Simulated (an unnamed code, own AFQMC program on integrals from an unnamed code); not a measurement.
# The bromine atom (doublet): quantum Monte Carlo beside coupled cluster, aug-cc-pVTZ, part 2 of 2

unnamed code, Gaussian basis, and an in-house AFQMC program on its integrals; all values are calculated; aug-cc-pVTZ, frozen cores. Earlier steps stand in the parts before.

## Step 9: CCSDT(Q) on UHF

in.yaml reads:

```yaml
crystal:
  periodic: [false, false, false]
  atoms:
    - {symbol: Br, position_ang: [0.000000, 0.000000, 0.000000]}
basis:
  gaussian: {orbitals: aug-cc-pVTZ}
magnetization: {spin_polarized: true, initial_magnetization: 1}
correlation: {method: ccsdt_q, electrons: outside_noble_gas}
```

Run with:

```sh
> dft run in.yaml --threads 1 --pin off --events-out ev --progress --plain --max-ram 24576MiB --backend cuda --devices 0, --max-vram 18GiB
```

Log:

```text
Functional definition: HF
  name "HF"
  cite "Fock, Z. Phys. 61, 126 (1930) doi:10.1007/BF01340294"
  parent pbe
  exchange = exact_x
  correlation = 0
536 factors; integrals over basis functions are off by at most 4.3e-8 eV
mean field evaluation 1: about -69999.6042 eV, gradient 5.1e0 eV
mean field evaluation 2: about -69999.6047 eV, gradient 5.1e0 eV
mean field evaluation 4: about -69999.8036 eV, gradient 5.3e-1 eV
mean field evaluation 8: about -69999.8081 eV, gradient 4.0e-3 eV
mean field evaluation 16: about -69999.8054 eV, gradient 6.1e-1 eV
mean field evaluation 32: about -69999.8080 eV, gradient 5.2e-3 eV
mean field evaluation 64: about -69999.8081 eV, gradient 5.3e-3 eV
mean field -69999.80805304 eV, -2572.4454983753 hartree, gradient 3.0e-6 eV, S^2 0.759574; 4 other end points of the search recorded, 0 dependent functions left out
14 core orbitals not correlated: weight in the atoms' cores, before any rotation towards them, 1.000 or more for the frozen orbitals, at most 0.000 for the correlated occupied ones
reference -69999.80805304 eV, -2572.4454983753 hartree; 4, 3 occupied and 41, 42 virtual orbitals, 536 factors
second order -3.70793023 eV of doubles, -0.00000000 eV of singles
cycle   1  -4.12094307 eV  change   -4.1e-1 eV  update   4.8e-2
cycle   2  -4.38809542 eV  change   -2.7e-1 eV  update   1.9e-2
cycle   3  -4.39544949 eV  change   -7.4e-3 eV  update   5.2e-3
cycle   4  -4.39158874 eV  change    3.9e-3 eV  update   1.9e-3
cycle   5  -4.39217352 eV  change   -5.8e-4 eV  update   6.9e-4
cycle   6  -4.39177623 eV  change    4.0e-4 eV  update   3.2e-4
cycle   7  -4.39188838 eV  change   -1.1e-4 eV  update   1.2e-4
cycle   8  -4.39202581 eV  change   -1.4e-4 eV  update   4.4e-5
cycle   9  -4.39199550 eV  change    3.0e-5 eV  update   1.2e-5
cycle  10  -4.39198233 eV  change    1.3e-5 eV  update   3.9e-6
cycle  11  -4.39198508 eV  change   -2.8e-6 eV  update   1.3e-6
cycle  12  -4.39198775 eV  change   -2.7e-6 eV  update   5.5e-7
cycle  13  -4.39198807 eV  change   -3.2e-7 eV  update   1.3e-7
perturbative correction -0.00364821 eV, -0.0001340691 hartree
Total energy: -70004.20368932 eV, -2572.6070350289 hartree
```

It took 6 s on 1 × NVIDIA H100 80GB HBM3 with 1 thread of AMD EPYC 7R13 (Zen 3), shared host.

From the report: ⟨S²⟩ of the determinant 0.760 (pure doublet: 0.75); correlation -4.3956 eV; T1 0.007; largest double amplitude 0.04.

## Step 10: Phaseless AFQMC, CISD trial on UHF

It reads the integrals that the CCSD(T) run on this determinant wrote.

Run with:

```sh
> afqmc ham --method phaseless --trial cisd --walkers 4000 --populations 20 --least-time 60 --time-step 0.005 --steps-per-block 50 --equilibration-blocks 28 --max-blocks 4000 --target-error 0.0001 --factor-cut 1e-05 --start spin_pure --seed 7763 --release-times 0.24,0.5,1,1.5 --release-step 0.02 --release-every 3 --taylor-order 6
```

Log:

```text
orbitals 45  electrons 4 3  factors 308 of 376
reference energy -2572.44549839 Eh
CCSD correlation -0.15580512 Eh in 9 cycles, weight of the determinant in the CISD state 0.9330
energy of the start -2572.601162 Eh
 block  time / (1/Eh)  mean weight  energy / Eh
     1     0.250  1.0001  -2572.600825
     2     0.500  0.9998  -2572.602393
     3     0.750  1.0000  -2572.603888
     4     1.000  0.9998  -2572.604882
     5     1.250  0.9996  -2572.605486
     6     1.500  0.9998  -2572.605941
     7     1.750  0.9999  -2572.606545
     8     2.000  0.9999  -2572.606539
     9     2.250  1.0000  -2572.606481
    10     2.500  1.0000  -2572.606371
    11     2.750  1.0000  -2572.606709
    12     3.000  1.0001  -2572.606771
    13     3.250  1.0002  -2572.606826
    14     3.500  1.0001  -2572.607074
    15     3.750  0.9999  -2572.606846
    16     4.000  0.9995  -2572.607224
    17     4.250  1.0000  -2572.607094
    18     4.500  1.0001  -2572.606761
    19     4.750  1.0000  -2572.606692
    20     5.000  1.0000  -2572.606943
    21     5.250  0.9996  -2572.607061
    22     5.500  0.9998  -2572.606706
    23     5.750  0.9999  -2572.606807
    24     6.000  1.0001  -2572.606580
    25     6.250  0.9999  -2572.606813
    26     6.500  0.9999  -2572.606748
    27     6.750  1.0000  -2572.606751
    28     7.000  1.0000  -2572.606417
    29     7.250  0.9997  -2572.606712
    30     7.500  0.9997  -2572.606611
    31     7.750  1.0000  -2572.606616
    32     8.000  1.0000  -2572.606762
    33     8.250  1.0000  -2572.606975
    34     8.500  1.0001  -2572.606784
    35     8.750  1.0002  -2572.606772
    36     9.000  0.9997  -2572.606856
    37     9.250  1.0001  -2572.607098
    38     9.500  1.0000  -2572.606935
    39     9.750  1.0000  -2572.606727
    40    10.000  1.0000  -2572.606747
    41    10.250  1.0001  -2572.606767
    42    10.500  1.0000  -2572.606546
    43    10.750  1.0000  -2572.606523
    44    11.000  1.0000  -2572.606801
    45    11.250  0.9999  -2572.606698
    46    11.500  1.0000  -2572.606928
    47    11.750  1.0001  -2572.606757
    48    12.000  0.9998  -2572.606745
    49    12.250  0.9999  -2572.606795
    50    12.500  1.0000  -2572.606803
    51    12.750  0.9999  -2572.607088
    52    13.000  1.0002  -2572.607099
    53    13.250  1.0001  -2572.606869
    54    13.500  1.0001  -2572.607212
    55    13.750  1.0003  -2572.607299
    56    14.000  1.0002  -2572.607049
    57    14.250  1.0000  -2572.606984
    58    14.500  1.0000  -2572.607280
    59    14.750  0.9998  -2572.607044
    60    15.000  1.0001  -2572.606845
    61    15.250  1.0000  -2572.606549
    62    15.500  1.0001  -2572.606774
    63    15.750  1.0000  -2572.606709
    64    16.000  1.0001  -2572.606843
    65    16.250  0.9999  -2572.606663
    66    16.500  1.0001  -2572.606779
    67    16.750  1.0001  -2572.607142
    68    17.000  0.9999  -2572.606747
    69    17.250  1.0002  -2572.606817
    70    17.500  0.9999  -2572.606509
    71    17.750  0.9999  -2572.606441
    72    18.000  0.9998  -2572.607129
    73    18.250  1.0000  -2572.606635
    74    18.500  0.9999  -2572.606967
    75    18.750  1.0000  -2572.606785
    76    19.000  0.9998  -2572.606826
    77    19.250  1.0000  -2572.606949
    78    19.500  1.0002  -2572.606664
error from the spread of 20 populations
released: time / (1/Eh)  energy / Eh  error  mean overlap
  0.24  -2572.606902  0.000052  1.0011
  0.50  -2572.606944  0.000041  1.0010
  1.00  -2572.607009  0.000035  1.0017
  1.50  -2572.607019  0.000035  1.0011
energy -2572.606833 +/- 0.000062 Eh
```

Hardware: 1 × NVIDIA H100 80GB HBM3 with 2 threads of AMD EPYC 7R13 (Zen 3), shared host.

Energy -70004.1982 ± 0.0017 eV. Caveats: constraint bias not in the error.

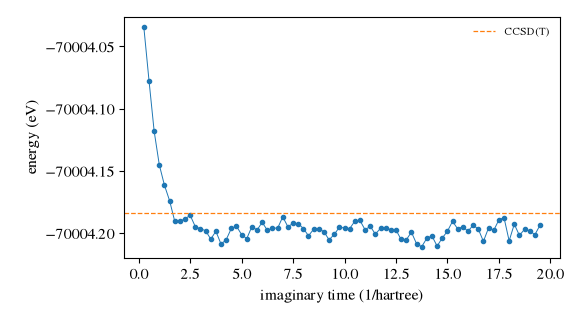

Block energies along the walk.

## Step 11: Phaseless AFQMC, single-determinant trial on UHF

It reads the integrals that the CCSD(T) run on this determinant wrote.

Run with:

```sh
> afqmc ham --method phaseless --trial hf --walkers 4000 --populations 20 --least-time 40 --time-step 0.005 --steps-per-block 20 --equilibration-blocks 112 --max-blocks 4000 --target-error 0.00048 --factor-cut 1e-05 --start spin_pure --seed 8026 --taylor-order 6
```

Log:

```text
orbitals 45  electrons 4 3  factors 308 of 376
reference energy -2572.44549839 Eh
CCSD correlation -0.15580512 Eh in 9 cycles, weight of the determinant in the CISD state 0.9330
energy of the start -2572.445627 Eh
 block  time / (1/Eh)  mean weight  energy / Eh
     1     0.100  1.0009  -2572.481441
     2     0.200  1.0012  -2572.508134
     3     0.300  1.0010  -2572.527938
     4     0.400  1.0010  -2572.543061
     5     0.500  1.0012  -2572.554544
     6     0.600  1.0007  -2572.563284
     7     0.700  1.0005  -2572.571182
     8     0.800  1.0003  -2572.576905
     9     0.900  1.0003  -2572.580327
    10     1.000  1.0002  -2572.584639
    13     1.300  1.0003  -2572.595082
    19     1.900  0.9999  -2572.602814
    25     2.500  0.9997  -2572.604898
    31     3.100  0.9999  -2572.608107
    37     3.700  0.9999  -2572.606339
    43     4.300  0.9999  -2572.606459
    49     4.900  1.0004  -2572.605768
    55     5.500  1.0000  -2572.605970
    61     6.100  1.0001  -2572.605803
    67     6.700  0.9999  -2572.605105
    73     7.300  0.9999  -2572.605556
    79     7.900  1.0001  -2572.606602
    85     8.500  0.9998  -2572.605157
    91     9.100  1.0000  -2572.609213
    97     9.700  0.9996  -2572.607170
   103    10.300  0.9998  -2572.609128
   109    10.900  1.0000  -2572.607185
   115    11.500  1.0003  -2572.603679
   121    12.100  1.0004  -2572.606683
   127    12.700  1.0000  -2572.606680
   133    13.300  1.0001  -2572.604084
   139    13.900  1.0002  -2572.605518
   145    14.500  1.0002  -2572.601451
   151    15.100  1.0003  -2572.599377
   157    15.700  0.9998  -2572.603107
   163    16.300  0.9998  -2572.603180
   169    16.900  0.9999  -2572.608374
   175    17.500  1.0001  -2572.605007
   181    18.100  0.9999  -2572.607388
   187    18.700  1.0000  -2572.604648
   193    19.300  1.0000  -2572.603301
   199    19.900  0.9999  -2572.604362
   205    20.500  0.9999  -2572.603733
   211    21.100  1.0001  -2572.604675
   217    21.700  0.9999  -2572.603777
   223    22.300  1.0003  -2572.606557
   229    22.900  0.9997  -2572.603551
   235    23.500  0.9997  -2572.602300
   241    24.100  1.0000  -2572.603955
   247    24.700  0.9998  -2572.602444
error from the spread of 20 populations
energy -2572.604053 +/- 0.000457 Eh
```

Energy -70004.1225 ± 0.0124 eV. Caveats: constraint bias not in the error.

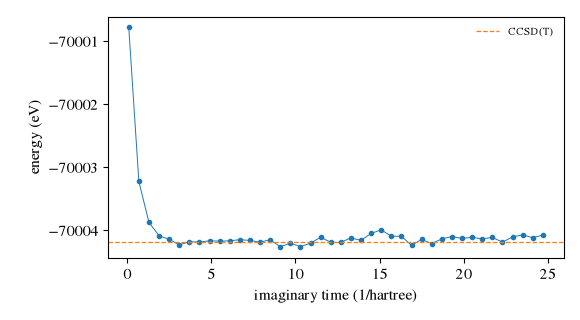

Block energies along the walk.

## Step 12: Free-projection AFQMC, CISD trial on UHF

It reads the integrals that the CCSD(T) run on this determinant wrote.

Run with:

```sh
> afqmc ham --method free --trial cisd --walkers 4000 --time-step 0.03 --max-blocks 4000 --target-error 0.00019 --factor-cut 1e-05 --seed 5192 --times 0,0.3,0.6,1.2,1.8,2.4,3.6,4.8,6 --taylor-order 8
```

Log:

```text
orbitals 45  electrons 4 3  factors 308 of 376
reference energy -2572.44549839 Eh
CCSD correlation -0.15580512 Eh in 9 cycles, weight of the determinant in the CISD state 0.9330
repeat  energy at the last time / Eh  error
    10  -2572.606971  0.000098
    20  -2572.606997  0.000072
    30  -2572.607007  0.000059
time / (1/Eh)  energy / Eh  error  mean overlap
  0.00  -2572.601313  0.000012  1.0719
  0.30  -2572.604913  0.000023  1.0724
  0.60  -2572.606080  0.000029  1.0733
  1.20  -2572.606753  0.000028  1.0762
  1.80  -2572.606947  0.000026  1.0779
  2.40  -2572.606985  0.000034  1.0804
  3.60  -2572.607028  0.000045  1.0849
  4.80  -2572.607061  0.000057  1.0864
  6.00  -2572.607010  0.000057  1.0893
energy -2572.607010 +/- 0.000057 Eh
```

Energy -70004.2030 ± 0.0015 eV. Caveats: remainder of the start not in the error.

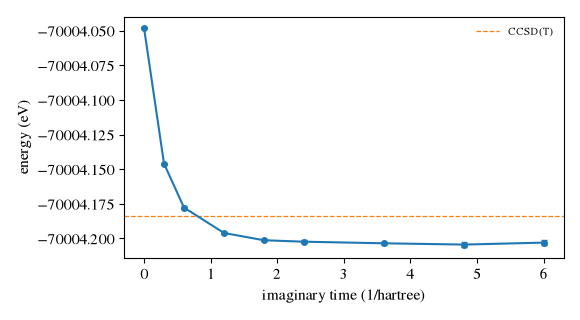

Energy against projection time, with error bars.

## Step 13: All levels side by side

On the UHF determinant, counted from CCSDT(Q) (a yardstick, not exact):

```
                                                              level  energy (eV)  from CCSDT(Q) (kJ/mol)  statistical error (kJ/mol)
                                                                 HF  -69999.8081                  +424.1                                  
                                                                MP2  -70003.5160                   +66.4                                  
                                                               CCSD  -70004.0477                   +15.0                                  
                                                            CCSD(T)  -70004.1836                    +1.9                                  
                                                           CCSDT(Q)  -70004.2037                     0.0                                  
              Phaseless AFQMC, CISD trial, step 0.005, 4000 walkers  -70004.1982                    +0.5                         0.2
Phaseless AFQMC, single-determinant trial, step 0.005, 4000 walkers  -70004.1225                    +7.8                         1.2
         Free-projection AFQMC, CISD trial, step 0.03, 4000 walkers  -70004.2030                    +0.1                         0.1
```

The functionals' totals stand on their own zeros and serve differences with other points: PBE -70035.776 eV; r2SCAN -70045.891 eV; PBE0 -70038.262 eV; B3LYP -70047.224 eV; wB97M-V -70042.514 eV; B2PLYP -70035.104 eV.

## Step 14: Summary of results

This closing draws on all 2 parts.

```
                                                      quantity              value
                                  CCSD(T) on UHF from CCSDT(Q)        +1.9 kJ/mol
              Phaseless AFQMC, CISD trial on UHF from CCSDT(Q)  +0.5 ± 0.2 kJ/mol
Phaseless AFQMC, single-determinant trial on UHF from CCSDT(Q)  +7.8 ± 1.2 kJ/mol
        Free-projection AFQMC, CISD trial on UHF from CCSDT(Q)  +0.1 ± 0.1 kJ/mol
```

**Reading.** On UHF the phaseless walk with the CISD trial lies +0.5 kJ/mol from CCSDT(Q), 3 times its error bar. A single-determinant trial moves the result by +7.3 kJ/mol. Free projection has no constraint; at the last time it gives +0.1 ± 0.1 kJ/mol, and from a start that isn't spin pure other spins can mix in. Error bars are statistical and leave out the constraint, the time step and what remains of the start.
